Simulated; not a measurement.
# C5H4FN: a spread of methods and bases, part 2 of 2

Gaussian basis; the settings change from run to run.

### Step 8. rPW86-PBE/STO-3G

Options: unrestricted orbitals, atoms shaken by 0.15 Å, D3(BJ) with three-body dispersion, the search for lower states set to off.

in.yaml

```yaml
crystal:
  periodic: [false, false, false]
  atoms:
    - {symbol: F, position_ang: [-0.395743, -2.716952, -0.088854]}
    - {symbol: C, position_ang: [-0.143455, -1.233087, -0.082916]}
    - {symbol: C, position_ang: [-0.072664, -0.708676, 1.082778]}
    - {symbol: C, position_ang: [0.150504, 0.629650, 0.952173]}
    - {symbol: C, position_ang: [-0.293411, 1.063143, -0.233437]}
    - {symbol: C, position_ang: [-0.230345, 0.549590, -1.259403]}
    - {symbol: N, position_ang: [-0.367144, -0.807566, -1.258323]}
    - {symbol: H, position_ang: [0.101380, -1.289545, 1.800197]}
    - {symbol: H, position_ang: [0.340073, 1.183844, 1.705925]}
    - {symbol: H, position_ang: [0.285237, 2.222793, -0.511438]}
    - {symbol: H, position_ang: [-0.076075, 0.944729, -2.369696]}
basis:
  gaussian: {orbitals: STO-3G}
magnetization: {spin_polarized: true, initial_magnetization: 0}
hamiltonian: {xc: {name: rPW86-PBE}, dispersion: d3bjatm}
scf: {lower_state_search: off}
```

Started as:

```sh
dft run in.yaml --threads 4 --pin off --events-out ev --progress --plain --max-ram 10444MiB
```

Log:

```text
Functional definition: rPW86-PBE
  name "rPW86-PBE"
  cite "Murray, Lee & Langreth, J. Chem. Theory Comput. 5, 2754 (2009) doi:10.1021/ct900365q"
  cite "Perdew, Burke & Ernzerhof, Phys. Rev. Lett. 77, 3865 (1996) doi:10.1103/PhysRevLett.77.3865"
  parent pbe
  exchange = rpw86_x
  correlation = pbe_c
these checks for a lower state are left out or cut short: stability, starts, cluster_reference, orbital_swaps, neighbouring_geometries, increment
556 factors; integrals over basis functions are off by at most 5.3e-5 eV
mean field evaluation 1: about -9341.2823 eV, gradient 1.6e1 eV
mean field evaluation 2: about -9334.2832 eV, gradient 3.8e1 eV
mean field evaluation 4: about -9342.8500 eV, gradient 1.8e0 eV
mean field evaluation 8: about -9342.7065 eV, gradient 5.7e-2 eV
mean field evaluation 16: about -9342.7065 eV, gradient 1.2e-5 eV
mean field -9342.70649257 eV, -343.3381308879 hartree, gradient 2.3e-6 eV, S^2 0.000000; 0 other end points of the search recorded, 0 dependent functions left out
reference -9342.70655520 eV, -343.3381331898 hartree; 25, 25 occupied and 14, 14 virtual orbitals, 556 factors
Total energy: -9342.97620345 eV, -343.3480425801 hartree
Checks for a lower state left out: stability, starts, cluster_reference, orbital_swaps, neighbouring_geometries, increment
```

Run time: 1.4 s. Hardware: 4 threads of Arm Neoverse V1, shared host.

⟨S²⟩ 0.000.

### Step 9. B97M-V/def2-TZVPD

in.yaml

```yaml
crystal:
  periodic: [false, false, false]
  atoms:
    - {symbol: F, position_ang: [-0.284781, -2.720208, -0.087493]}
    - {symbol: C, position_ang: [-0.158451, -1.395579, -0.129990]}
    - {symbol: C, position_ang: [0.123369, -0.726588, 1.051881]}
    - {symbol: C, position_ang: [0.247614, 0.646793, 0.970985]}
    - {symbol: C, position_ang: [0.087627, 1.271404, -0.259544]}
    - {symbol: C, position_ang: [-0.191855, 0.483163, -1.360787]}
    - {symbol: N, position_ang: [-0.314736, -0.842506, -1.299824]}
    - {symbol: H, position_ang: [0.236386, -1.271943, 1.979320]}
    - {symbol: H, position_ang: [0.467370, 1.225670, 1.860580]}
    - {symbol: H, position_ang: [0.177525, 2.345165, -0.362150]}
    - {symbol: H, position_ang: [-0.324767, 0.927529, -2.342477]}
basis:
  gaussian: {orbitals: def2-TZVPD}
hamiltonian: {xc: {name: B97M-V}}
```

Launched as before.

Log:

```text
Functional definition: B97M-V
  name "B97M-V"
  cite "Mardirossian & Head-Gordon, J. Chem. Phys. 142, 074111 (2015) doi:10.1063/1.4907719"
  cite "Becke, J. Chem. Phys. 107, 8554 (1997) doi:10.1063/1.475007"
  cite "Vydrov & Van Voorhis, J. Chem. Phys. 133, 244103 (2010) doi:10.1063/1.3521275"
  # Of w^i u^j: cxij and so on, Table III.
  parameter cx00 = 1.000
  parameter cx01 = 1.308
  parameter cx02 = 1.901
  parameter cx10 = 0.416
  parameter cx11 = 3.070
  parameter css00 = 1.000
  parameter css02 = -1.855
  parameter css10 = -5.668
  parameter css32 = -20.497
  parameter css42 = -20.364
  parameter cos00 = 1.000
  parameter cos01 = 1.573
  parameter cos03 = -6.298
  parameter cos10 = 2.535
  parameter cos32 = -6.427
  parameter b = 6.0
  parameter c = 0.01
  gx(w, u) = cx00 + cx01*u + cx02*u^2 + (cx10 + cx11*u)*w
  gss(w, u) = css00 + css02*u^2 + css10*w + (css32*w^3 + css42*w^4)*u^2
  gos(w, u) = cos00 + cos01*u + cos03*u^3 + cos10*w + cos32*w^3*u^2
  exchange = spin_sum(e_x_unif_s*gx(b97_w, b97_u_x))
  correlation = spin_sum(e_c_pw_mod_same_spin*gss(b97_w, b97_u_same))
      + integral(e_c_pw_mod_opposite_spin*gos(b97_w_opposite, b97_u_opposite)) + vv10(b, c)
1450 factors; their error is unknown
mean field evaluation 1: about -9450.1405 eV, gradient 6.4e1 eV
mean field evaluation 2: about -9440.3245 eV, gradient 8.9e1 eV
mean field evaluation 4: about -9459.4856 eV, gradient 8.6e0 eV
mean field evaluation 8: about -9459.6662 eV, gradient 3.6e-1 eV
mean field evaluation 16: about -9459.6130 eV, gradient 3.6e-3 eV
mean field -9459.61297552 eV, -347.6343648943 hartree, gradient 2.5e-5 eV, S^2 0.000000; 0 other end points of the search recorded, 0 dependent functions left out
reference -9459.61304984 eV, -347.6343676255 hartree; 25, 25 occupied and 273, 273 virtual orbitals, 1450 factors
Total energy: -9459.61304984 eV, -347.6343676255 hartree
```

Run time: 14 s. Hardware: 4 threads of Arm Neoverse V1, shared host; peak memory 0.53 GiB.

### Step 10. RPA/def2-SVPD

This run has correlated electrons set to all, high accuracy.

in.yaml, as its differences from that of step 9:

```diff
@@ -15,3 +15,5 @@
 basis:
-  gaussian: {orbitals: def2-TZVPD}
-hamiltonian: {xc: {name: B97M-V}}
+  gaussian: {orbitals: def2-SVPD}
+hamiltonian: {xc: {name: HF}}
+correlation: {method: rpa, electrons: all}
+accuracy: high
```

Launched as before.

Log:

```text
Functional definition: HF
  name "HF"
  cite "Fock, Z. Phys. 61, 126 (1930) doi:10.1007/BF01340294"
  parent pbe
  exchange = exact_x
  correlation = 0
3573 factors; integrals over basis functions are off by at most 3.5e-9 eV
mean field evaluation 1: about -9392.8315 eV, gradient 3.6e1 eV
mean field evaluation 2: about -9392.8341 eV, gradient 3.6e1 eV
mean field evaluation 4: about -9396.1730 eV, gradient 4.5e0 eV
mean field evaluation 8: about -9396.2361 eV, gradient 1.2e-1 eV
mean field -9396.23625231 eV, -345.3053132748 hartree, gradient 1.9e-8 eV, S^2 0.000000; 0 other end points of the search recorded, 0 dependent functions left out; unrestricted orbitals would lower it
mean field evaluation 16: about -9396.2006 eV, gradient 3.2e0 eV
reference -9396.23625231 eV, -345.3053132748 hartree; 25, 25 occupied and 150, 150 virtual orbitals, 3573 factors
Total energy: -9427.48559362 eV, -346.4537053864 hartree
```

Wall time 14 s (4 threads of Arm Neoverse V1, shared host); peak memory 1.3 GiB.

### Step 11. The runs in one table

```csv
level,charge,multiplicity,geometry,functions,energy (eV),time
B2GP-PLYP/cc-pVDZ,1,2,shaken,118,-9433.345,5.5 s
HSE06/cc-pVDZ,0,1,"relaxed, point charge",118,-9446.683,6 s
r2SCANh/x2c-TZVPPall,0,1,shaken,273,-9455.366,50 s
SPW92/cc-pVDZ,0,1,shaken,118,-9365.217,0.95 s
revPBE/def2-TZVP,1,2,relaxed,241,-9448.909,18 s
LC-wPBE/pcseg-2,0,1,shaken,266,-9453.283,24 s
rPW86-PBE/STO-3G,0,1,shaken,39,-9342.976,1.4 s
B97M-V/def2-TZVPD,0,1,relaxed,298,-9459.613,14 s
RPA/def2-SVPD,0,1,relaxed,175,-9427.486,14 s
```

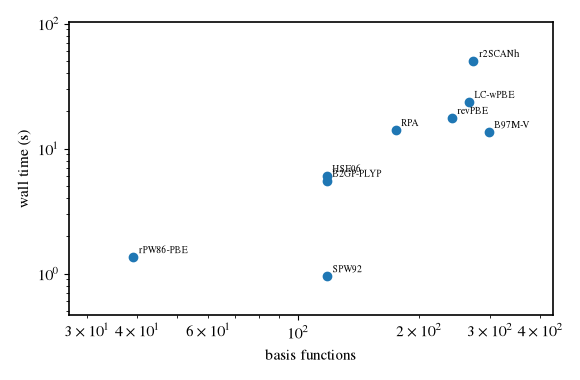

Wall time against the number of basis functions (shared host).

### Step 12. Results

The summary covers parts 1 to 2.

| quantity | value |
| --- | --- |
| runs | 9 |
| quickest | SPW92/cc-pVDZ, 0.95 s |
| slowest | r2SCANh/x2c-TZVPPall, 50 s |
| spread of total energies, same state and geometry | 32.1 eV |

**Reading.** Run time spans a factor of 53, from SPW92/cc-pVDZ to r2SCANh/x2c-TZVPPall. The jobs differ in tasks and options as well as level. Total energies at one charge and spin differ by 32 eV between levels, so only differences within one level mean anything.
